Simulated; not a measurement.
**C7H8O: one molecule under many settings**

Aim: run C7H8O under a spread of inputs, and see what each costs and gives.

Method: the settings change from run to run; program: unnamed code, Gaussian basis.

## Step 1: The molecule

An earlier PBE0-D4 in a triple-zeta def2 set relaxation fixed the geometry.

SMILES `OCc1ccccc1`, 16 atoms, charge 0, spin multiplicity 1.

Atoms are counted from 1 here; the program's logs count them from 0.

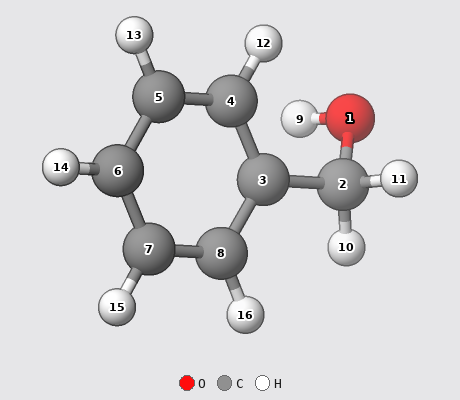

The structure; oxygen red, carbon grey, hydrogen white; atoms are numbered from 1 in the order of the file.

Coordinates:

```mol
C7H8O
  3D, bonds by distance, orders not assigned

 16 16  0  0  0  0  0  0  0  0999 V2000
    2.3487   -1.5125    0.6814 O   0  0
    1.1636   -1.0805    1.3121 C   0  0
    0.2663   -0.2643    0.4220 C   0  0
    0.8068    0.6266   -0.5003 C   0  0
   -0.0206    1.3935   -1.3050 C   0  0
   -1.3998    1.2850   -1.1936 C   0  0
   -1.9462    0.3995   -0.2773 C   0  0
   -1.1158   -0.3729    0.5212 C   0  0
    2.1027   -1.9975   -0.1115 H   0  0
    0.5964   -1.9274    1.7214 H   0  0
    1.4930   -0.4769    2.1636 H   0  0
    1.8847    0.7073   -0.5856 H   0  0
    0.4125    2.0830   -2.0209 H   0  0
   -2.0463    1.8855   -1.8231 H   0  0
   -3.0225    0.3028   -0.1897 H   0  0
   -1.5466   -1.0741    1.2294 H   0  0
  1  2  8  0
  2  3  8  0
  3  4  8  0
  4  5  8  0
  5  6  8  0
  6  7  8  0
  7  8  8  0
  1  9  8  0
  2 10  8  0
  2 11  8  0
  4 12  8  0
  5 13  8  0
  6 14  8  0
  7 15  8  0
  8 16  8  0
  3  8  8  0
M  END
```

## Step 2: rPW86-PBE/def2-TZVPD

This run has high accuracy.

Input file in.yaml:

```yaml
crystal:
  periodic: [false, false, false]
  atoms:
    - {symbol: O, position_ang: [2.348681, -1.512517, 0.681373]}
    - {symbol: C, position_ang: [1.163623, -1.080478, 1.312145]}
    - {symbol: C, position_ang: [0.266267, -0.264327, 0.422043]}
    - {symbol: C, position_ang: [0.806804, 0.626628, -0.500349]}
    - {symbol: C, position_ang: [-0.020644, 1.393544, -1.304958]}
    - {symbol: C, position_ang: [-1.399784, 1.285020, -1.193576]}
    - {symbol: C, position_ang: [-1.946189, 0.399548, -0.277271]}
    - {symbol: C, position_ang: [-1.115812, -0.372851, 0.521228]}
    - {symbol: H, position_ang: [2.102724, -1.997495, -0.111462]}
    - {symbol: H, position_ang: [0.596434, -1.927439, 1.721450]}
    - {symbol: H, position_ang: [1.493020, -0.476880, 2.163583]}
    - {symbol: H, position_ang: [1.884698, 0.707279, -0.585611]}
    - {symbol: H, position_ang: [0.412520, 2.083028, -2.020933]}
    - {symbol: H, position_ang: [-2.046331, 1.885506, -1.823127]}
    - {symbol: H, position_ang: [-3.022464, 0.302783, -0.189693]}
    - {symbol: H, position_ang: [-1.546646, -1.074147, 1.229359]}
basis:
  gaussian: {orbitals: def2-TZVPD}
hamiltonian: {xc: {name: rPW86-PBE}}
accuracy: high
```

Run with:

```console
$ dft run in.yaml --threads 2 --pin off --events-out ev --progress --plain --max-ram 32768MiB --backend cuda --devices 0, --max-vram 18GiB
```

Standard output:

```text
Functional definition: rPW86-PBE
  name "rPW86-PBE"
  cite "Murray, Lee & Langreth, J. Chem. Theory Comput. 5, 2754 (2009) doi:10.1021/ct900365q"
  cite "Perdew, Burke & Ernzerhof, Phys. Rev. Lett. 77, 3865 (1996) doi:10.1103/PhysRevLett.77.3865"
  parent pbe
  exchange = rpw86_x
  correlation = pbe_c
6131 factors; integrals over basis functions are off by at most 6.7e-9 eV
mean field evaluation 1: about -9440.4093 eV, gradient 9.3e1 eV
mean field evaluation 2: about -9397.2505 eV, gradient 1.7e2 eV
mean field evaluation 4: about -9460.0428 eV, gradient 1.7e1 eV
mean field evaluation 8: about -9460.5919 eV, gradient 5.6e-1 eV
mean field evaluation 16: about -9460.5926 eV, gradient 1.6e-4 eV
mean field -9460.59259427 eV, -347.6703652195 hartree, gradient 4.6e-8 eV, S^2 0.000000; 0 other end points of the search recorded, 0 dependent functions left out
reference -9460.59261361 eV, -347.6703659301 hartree; 29, 29 occupied and 342, 342 virtual orbitals, 6131 factors
Total energy: -9460.59261361 eV, -347.6703659301 hartree
```

It took 15 s on 1 × H100 (card shared with other runs) with 2 threads of AMD EPYC 7R13, shared host; peak host memory 1.6 GiB.

## Step 3: SVWN5/def2-TZVPD

in.yaml, as its differences from that of step 2:

```diff
@@ -21,3 +21,3 @@
   gaussian: {orbitals: def2-TZVPD}
-hamiltonian: {xc: {name: rPW86-PBE}}
-accuracy: high
+hamiltonian: {xc: {name: SVWN5}}
+output: {forces: true}
```

The command is unchanged.

Standard output, cut to the lines that bear on the results:

```text
Functional definition: SVWN5
  name "SVWN5"
  cite "Dirac, Proc. Camb. Phil. Soc. 26, 376 (1930) doi:10.1017/S0305004100016108"
  cite "Slater, Phys. Rev. 81, 385 (1951) doi:10.1103/PhysRev.81.385"
  cite "Vosko, Wilk & Nusair, Can. J. Phys. 58, 1200 (1980) doi:10.1139/p80-159"
[...]
1810 factors; their error is unknown
[...]
mean field -9357.27419261 eV, -343.8734839902 hartree, gradient 1.1e-5 eV, S^2 0.000000; 0 other end points of the search recorded, 0 dependent functions left out
[...]
reference -9357.27425243 eV, -343.8734861884 hartree; 29, 29 occupied and 342, 342 virtual orbitals, 1810 factors
Total energy: -9357.27425243 eV, -343.8734861884 hartree
Atom 0 at     2.348681    -1.512517     0.681373 Å, force     0.030450     0.420054     0.579538 eV/Å
Atom 1 at     1.163623    -1.080478     1.312145 Å, force     0.042465     0.173816    -0.610817 eV/Å
[...]
Atom 6 at    -1.946189     0.399548    -0.277271 Å, force     0.415919     0.033959    -0.023415 eV/Å
Atom 7 at    -1.115812    -0.372851     0.521228 Å, force     0.159941     0.262629    -0.275981 eV/Å
Atom 8 at     2.102724    -1.997495    -0.111462 Å, force    -0.146464    -0.340699    -0.572724 eV/Å
Atom 9 at     0.596434    -1.927439     1.721450 Å, force    -0.216468    -0.250452     0.136211 eV/Å
Atom 10 at     1.493020    -0.476880     2.163583 Å, force     0.094196     0.193162     0.264062 eV/Å
Atom 11 at     1.884698     0.707279    -0.585611 Å, force     0.392792    -0.002022    -0.003891 eV/Å
Atom 12 at     0.412520     2.083028    -2.020933 Å, force     0.140595     0.222354    -0.230802 eV/Å
Atom 13 at    -2.046331     1.885506    -1.823127 Å, force    -0.208489     0.192944    -0.203441 eV/Å
Atom 14 at    -3.022464     0.302783    -0.189693 Å, force    -0.347357    -0.033110     0.026828 eV/Å
Atom 15 at    -1.546646    -1.074147     1.229359 Å, force    -0.123995    -0.247435     0.246286 eV/Å
Dipole moment:    -0.272075    -0.040791    -0.106986 e Å
```

It took 3.9 s on 1 × H100 (card shared with other runs) with 2 threads of AMD EPYC 7R13, shared host; peak host memory 0.86 GiB.

Largest force 0.716 eV/Å, dipole 1.42 D.

## Step 4: B97M-V/def2-TZVP

This run has multiplicity 3.

in.yaml, as its differences from that of step 3:

```diff
@@ -20,4 +20,5 @@
 basis:
-  gaussian: {orbitals: def2-TZVPD}
-hamiltonian: {xc: {name: SVWN5}}
+  gaussian: {orbitals: def2-TZVP}
+magnetization: {spin_polarized: true, initial_magnetization: 2}
+hamiltonian: {xc: {name: B97M-V}}
 output: {forces: true}
```

Same command.

Standard output, cut to the lines that bear on the results:

```text
Functional definition: B97M-V
  name "B97M-V"
  cite "Mardirossian & Head-Gordon, J. Chem. Phys. 142, 074111 (2015) doi:10.1063/1.4907719"
  cite "Becke, J. Chem. Phys. 107, 8554 (1997) doi:10.1063/1.475007"
  cite "Vydrov & Van Voorhis, J. Chem. Phys. 133, 244103 (2010) doi:10.1063/1.3521275"
  # Of w^i u^j: cxij and so on, Table III.
[...]
  gx(w, u) = cx00 + cx01*u + cx02*u^2 + (cx10 + cx11*u)*w
  gss(w, u) = css00 + css02*u^2 + css10*w + (css32*w^3 + css42*w^4)*u^2
  gos(w, u) = cos00 + cos01*u + cos03*u^3 + cos10*w + cos32*w^3*u^2
[...]
      + integral(e_c_pw_mod_opposite_spin*gos(b97_w_opposite, b97_u_opposite)) + vv10(b, c)
1763 factors; their error is unknown
[...]
mean field -9435.27756947 eV, -346.7400552172 hartree, gradient 2.0e-5 eV, S^2 2.043860; 6 other end points of the search recorded, 0 dependent functions left out
[...]
Atom 6 at    -1.946189     0.399548    -0.277271 Å, force    -1.659735    -3.198827     3.342176 eV/Å
Atom 7 at    -1.115812    -0.372851     0.521228 Å, force    -0.714632     0.091260    -0.180702 eV/Å
Atom 8 at     2.102724    -1.997495    -0.111462 Å, force    -0.053855    -0.008337     0.009167 eV/Å
Atom 9 at     0.596434    -1.927439     1.721450 Å, force     0.032362     0.164016     0.016619 eV/Å
Atom 10 at     1.493020    -0.476880     2.163583 Å, force     0.187193    -0.005580     0.044354 eV/Å
Atom 11 at     1.884698     0.707279    -0.585611 Å, force    -0.229796     0.020762    -0.015895 eV/Å
Atom 12 at     0.412520     2.083028    -2.020933 Å, force    -0.082490    -0.132596     0.147765 eV/Å
Atom 13 at    -2.046331     1.885506    -1.823127 Å, force     0.188656    -0.094796     0.106969 eV/Å
Atom 14 at    -3.022464     0.302783    -0.189693 Å, force     0.238428    -0.023893     0.032017 eV/Å
Atom 15 at    -1.546646    -1.074147     1.229359 Å, force     0.080357     0.127087    -0.127987 eV/Å
Dipole moment:    -0.243971    -0.078635    -0.116074 e Å
```

It took 31 s on 1 × H100 (card shared with other runs) with 2 threads of AMD EPYC 7R13, shared host; peak host memory 1.1 GiB.

Largest force 4.915 eV/Å, dipole 1.35 D, ⟨S²⟩ 2.044.

## Step 5: SPW92/def2-SVPD

Set apart from the defaults: a grid of angular degree 23, relativity set to none.

in.yaml, as its differences from that of step 4:

```diff
@@ -20,5 +20,4 @@
 basis:
-  gaussian: {orbitals: def2-TZVP}
-magnetization: {spin_polarized: true, initial_magnetization: 2}
-hamiltonian: {xc: {name: B97M-V}}
+  gaussian: {orbitals: def2-SVPD, final_grid: {core_spheres: 8, valence_spheres: 7, degree: 23}}
+hamiltonian: {xc: {name: SPW92}, pseudopotentials: {relativity: none}}
 output: {forces: true}
```

Run with:

```console
$ dft run in.yaml --threads 2 --pin off --events-out ev --progress --plain --max-ram 32768MiB --backend cpu
```

Standard output, cut to the lines that bear on the results:

```text
Functional definition: SPW92
  name "SPW92"
  cite "Dirac, Proc. Camb. Phil. Soc. 26, 376 (1930) doi:10.1017/S0305004100016108"
  cite "Slater, Phys. Rev. 81, 385 (1951) doi:10.1103/PhysRev.81.385"
  cite "Perdew & Wang, Phys. Rev. B 45, 13244 (1992) doi:10.1103/PhysRevB.45.13244"
[...]
1880 factors; their error is unknown
[...]
mean field -9347.10698813 eV, -343.4998461172 hartree, gradient 6.4e-5 eV, S^2 0.000000; 0 other end points of the search recorded, 0 dependent functions left out
[...]
reference -9347.10703628 eV, -343.4998478867 hartree; 29, 29 occupied and 198, 198 virtual orbitals, 1880 factors
Total energy: -9347.10703628 eV, -343.4998478867 hartree
Atom 0 at     2.348681    -1.512517     0.681373 Å, force    -0.072528     0.438287     0.609260 eV/Å
Atom 1 at     1.163623    -1.080478     1.312145 Å, force     0.272864     0.127209    -0.817566 eV/Å
[...]
Atom 6 at    -1.946189     0.399548    -0.277271 Å, force     0.326127     0.024568    -0.017261 eV/Å
Atom 7 at    -1.115812    -0.372851     0.521228 Å, force     0.074797     0.162079    -0.170454 eV/Å
Atom 8 at     2.102724    -1.997495    -0.111462 Å, force    -0.111425    -0.359910    -0.604373 eV/Å
Atom 9 at     0.596434    -1.927439     1.721450 Å, force    -0.335130    -0.431507     0.229230 eV/Å
Atom 10 at     1.493020    -0.476880     2.163583 Å, force     0.158327     0.335833     0.467832 eV/Å
Atom 11 at     1.884698     0.707279    -0.585611 Å, force     0.672505     0.022334    -0.029599 eV/Å
Atom 12 at     0.412520     2.083028    -2.020933 Å, force     0.255997     0.409889    -0.422383 eV/Å
Atom 13 at    -2.046331     1.885506    -1.823127 Å, force    -0.381685     0.350349    -0.368994 eV/Å
Atom 14 at    -3.022464     0.302783    -0.189693 Å, force    -0.635484    -0.057760     0.052155 eV/Å
Atom 15 at    -1.546646    -1.074147     1.229359 Å, force    -0.230141    -0.421935     0.423555 eV/Å
Dipole moment:    -0.287191    -0.037014    -0.110711 e Å
```

Wall time 2.5 s (2 threads of AMD EPYC 7R13, shared host); peak memory 0.32 GiB.

Largest force 0.871 eV/Å, dipole 1.49 D.

## Step 6: PBE/aug-cc-pVDZ

Options: D3(BJ) with three-body dispersion.

in.yaml, as its differences from that of step 5:

```diff
@@ -20,4 +20,3 @@
 basis:
-  gaussian: {orbitals: def2-SVPD, final_grid: {core_spheres: 8, valence_spheres: 7, degree: 23}}
-hamiltonian: {xc: {name: SPW92}, pseudopotentials: {relativity: none}}
-output: {forces: true}
+  gaussian: {orbitals: aug-cc-pVDZ}
+hamiltonian: {xc: {name: PBE}, dispersion: d3bjatm}
```

Same command.

Standard output:

```text
Functional definition: PBE
  name "PBE"
  cite "Perdew, Burke & Ernzerhof, Phys. Rev. Lett. 77, 3865 (1996) doi:10.1103/PhysRevLett.77.3865"
  parent pbe
  parameter kappa = 0.804
  parameter beta = 0.06672455060314922
  exchange = pbe_x(kappa = kappa, mu = beta*pi^2/3)
  correlation = pbe_c(beta = beta)
2281 factors; their error is unknown
mean field evaluation 1: about -9405.2776 eV, gradient 8.8e1 eV
mean field evaluation 2: about -9356.8547 eV, gradient 1.7e2 eV
mean field evaluation 4: about -9424.8833 eV, gradient 1.7e1 eV
mean field evaluation 8: about -9425.5717 eV, gradient 2.0e-1 eV
mean field evaluation 16: about -9425.4969 eV, gradient 5.3e-4 eV
mean field -9425.49688033 eV, -346.3806215209 hartree, gradient 6.2e-5 eV, S^2 0.000000; 0 other end points of the search recorded, 0 dependent functions left out
reference -9425.49698870 eV, -346.3806255035 hartree; 29, 29 occupied and 227, 227 virtual orbitals, 2281 factors
Total energy: -9425.92077246 eV, -346.3961992695 hartree
```

Wall time 7 s (2 threads of AMD EPYC 7R13, shared host); peak memory 0.45 GiB.

(Continued in part 2 of 2.)
